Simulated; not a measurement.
# MnS2: exchange against strain, a fit and a prediction

How does one exchange coupling of MnS2 follow strain? One row of the series is withheld as a test of the fit.

Main program and level: unnamed code; PBEsol with U = 4 eV on Mn d; plane-wave spin-polarised DFT, collinear, PAW, exchange couplings from one run's states; PAW set soft_1.

## (1) Starting point

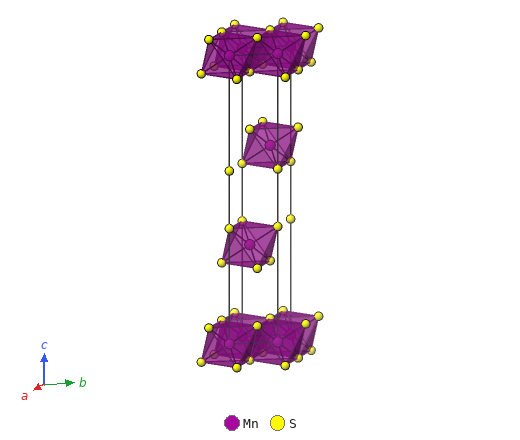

The cell as given, slightly off an axis (manganese purple, sulfur yellow). This picture shows the conventional cell, with its axes. Bonds to atoms that aren't drawn are left out. Some periodic images of atoms are drawn too.

## (2) The reference run

Input file input.yaml:

```yaml
crystal:
  lattice:
    - [1.6810790954, 0.9705714683, 6.5283768419]
    - [-1.6810790954, 0.9705714683, 6.5283768419]
    - [0.0, -1.9411429365, 6.5283768419]
  atoms:
    - { symbol: Mn, position: [0.0, 0.0, 0.0], spin: 3.4 }
    - { symbol: S, position: [0.5999291, 0.5999291, 0.5999291] }
    - { symbol: S, position: [0.4000709, 0.4000709, 0.4000709] }
magnetization:
  spin_polarized: true
kpoints:
  mp_grid: { grid: [10, 10, 10] }
  band_path:
    path:
      - [0.0, 0.0, 0.0]
      - [0.5, 0.5, 0.5]
      - [0.8185982244, 0.1814017756, 0.5]
      - [0.5, -0.1814017756, 0.1814017756]
      - [0.5, 0.0, 0.0]
      - [0.0, 0.0, 0.0]
      - [0.3407008878, -0.3407008878, 0.0]
    npoints: 11
hamiltonian:
  xc: pbesol
  hubbard:
    sites: [{ species: Mn, l: d, u_eff: 4.0, starting_ns: occupation_matrices }]
    projectors: ortho-atomic
  pseudopotentials: { kind: paw, paw: { folder: soft_1 }, xc_functional: pbe }
scf:
  occupations: { method: fermi_dirac, width: 0.05 }
  lower_state_search: "off"
output:
  write_bands: true
  eigenstates:
    nscf_kmesh: { grid: [10, 10, 10] }
    top_band: c28
    exchange_couplings: { magnetic: [{ species: Mn }] }
checkpoint:
  read: ground.run
```

On the command line:

```bash
> dft run input.yaml --threads 4 --pin off --max-ram 8192MiB --backend cpu --events-out ev --progress --plain --runs-dir out
```

Numbers of over 12 decimals in the logs are rounded to 6 here.

The program printed:

```text
[...]
k-point 0 ↑: bands = [... 10 lower, 1.2381, 2.9624, 5.3938, 6.0342, 6.0342, 7.7185, 7.7185, 11.7647, ... 2 higher]
  k-point 1 ↑: bands = [... 10 lower, 1.2147, 2.9298, 5.4292, 5.5967, 5.9012, 7.1504, 7.6176, 12.1253, ... 2 higher]
  k-point 2 ↑: bands = [... 10 lower, 1.1218, 2.8043, 4.4290, 5.4908, 5.5261, 6.4325, 7.4573, 12.4311, ... 2 higher]
  k-point 115 ↓: bands = [... 10 lower, 5.8087, 5.8087, 7.6636, 7.6636, 8.5752, 9.5492, 9.5492, 11.8588, ... 2 higher]
Occupation matrices written to <dir>
[key lines of the parts left out:]
SCF converged after 12 iterations
Magnetization: 3.0002 μB (15.0001 up, 11.9999 down)
Free energy (F): -5637.817878 eV
Fermi energy:    6.049415 eV
```

It took 4.8 min on 4 threads of Arm Neoverse V1, shared host; peak memory 1.7 GiB.

The state is ferromagnetic, the couplings are taken by the formula for constrained moments, and E = −Σ J_ij e_i·e_j over ordered pairs of unit vectors. The series follows the Mn–Mn pairs at 3.36 Å that are the strongest in this run. The other runs scale the cell and the atoms with it by 1 + ε, without relaxing, and converge the same order anew.

## (3) The series

| strain ε (%) | J (meV) | mean-field temperature (K) | largest moment (μB) | cheapest rotation on the mesh | gap |
| --- | --- | --- | --- | --- | --- |
| -4 | 8.204 | 292 | 3.04 | negative | open |
| -2 | 9.247 | 374 | 3.20 | not negative | open |
| -1 | 9.81 | 414 | 3.29 | not negative | open |
| 0 | 10.37 | 454 | 3.37 | not negative | open |
| +1 | 10.93 | 494 | 3.46 | not negative | none |
| +2 | ? | ? | ? | ? | ? |
| +4 | 12.4 | 605 | 3.70 | not negative | none |

The cheapest rotation is the lowest energy of a small turn of the moments; a negative one marks a state that is not the lowest by its couplings. Wanted: J at strain ε = +2 %.

## (4) The fit

J is a net of several terms, and no law is assured; as a first guess try a power of the distance, |J| ∝ d^(−n), a straight line of ln|J| against ln(1 + ε): ln|J| = a + b ln(1 + ε), with n = −b.

| x = ln(1 + ε) | y = ln\|J\| | x − x̄ | y − ȳ | fit |
| --- | --- | --- | --- | --- |
| -0.04082 | 2.105 | -0.0372 | -0.205 | 2.117 |
| -0.02020 | 2.224 | -0.0166 | -0.0858 | 2.224 |
| -0.01005 | 2.283 | -0.00640 | -0.0267 | 2.277 |
| 0 | 2.339 | 0.00365 | 0.0288 | 2.329 |
| 0.009950 | 2.392 | 0.0136 | 0.0814 | 2.381 |
| 0.03922 | 2.518 | 0.0429 | 0.208 | 2.532 |

With x̄ = -0.003651 and ȳ = 2.310, least squares gives b = Σ(x − x̄)(y − ȳ)/Σ(x − x̄)² = 5.181 and a = ȳ − b x̄ = 2.329. At x = 0.01980 the line gives y = 2.432, so J = 11.4 meV.

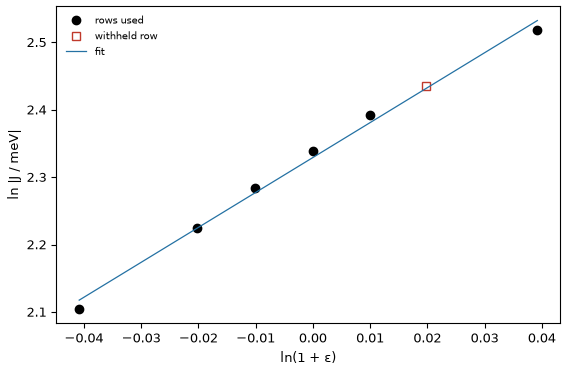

The straight-line fit, with the withheld run beside it.

## (5) Outcome

```yaml
j_predicted_by_the_fit: 11.4 meV
j_of_the_withheld_run: 11.4 meV
mean_field_temperature_of_the_withheld_run: 530 K
largest_moment_of_the_withheld_run: 3.54 μB
its_cheapest_rotation_and_gap: not negative, none
```

In words: The fit predicts 11.4 meV, and the withheld run gave 11.4 meV: a miss of under 1 %. The line holds the rows used within 2 % of J. The mean exponent is n = -5.2; between neighbouring rows it runs from -5.8 to -4.3. This coupling grows as the lattice expands, against what falling overlap alone would give. In 7 of the 7 runs the program gave no Tyablikov temperature (state not lowest and mean unsettled). Some runs did not keep the typed orbital occupations. Where the cheapest rotation is negative the state is not the lowest by its own couplings, or nearly so, and the mean-field temperature can be that of another order; the fit is made on J alone.

Caveats: Computed site moments are counted inside spheres whose size follows the cell. Atoms were strained with the cell and not relaxed. Temperatures are mean-field values for classical spins, which lie above the model's own transition. Against total energies, these couplings put the other orders at 90 meV («antiferro q=(0,0,1/2) +−», self-consistent 88) a magnetic atom above «ferro +» (free energies at a smearing of 0.05 eV; pairs out to 11.6 Å, the last 1 Å of which moves the sums by up to 0.015 meV; q in fractions of the reciprocal vectors of the smallest cell). The cell is a computed entry of a database, at its computed volume; whether it is the phase that this substance takes at low temperature was not checked, so the results belong to this structure alone. Left out of this account: 1 Monte Carlo run that failed a check (kept pairs that miss the full mean field or do not join the spins in all directions, a cold end out of equilibrium, or a doubtful anisotropy). The program's own search for lower states was off in the run that this rests on.

[Logs and program files are shortened in this print: banners, set-up blocks, solver, clock and traceback lines can be left out without a mark of their own.]

[Logs are printed without paths, hosts, clocks, repeated set-up lines and the standing remarks that a program may print on its own settings, such as how far it seeks lower states.]

[Hosts, paths, dates, database ids (printed as entryN), source tags and the programs' standing remarks are cut or masked in the printed files.]

[Where a cell is said to come from a database of computed structures, the database is the Materials Project.]
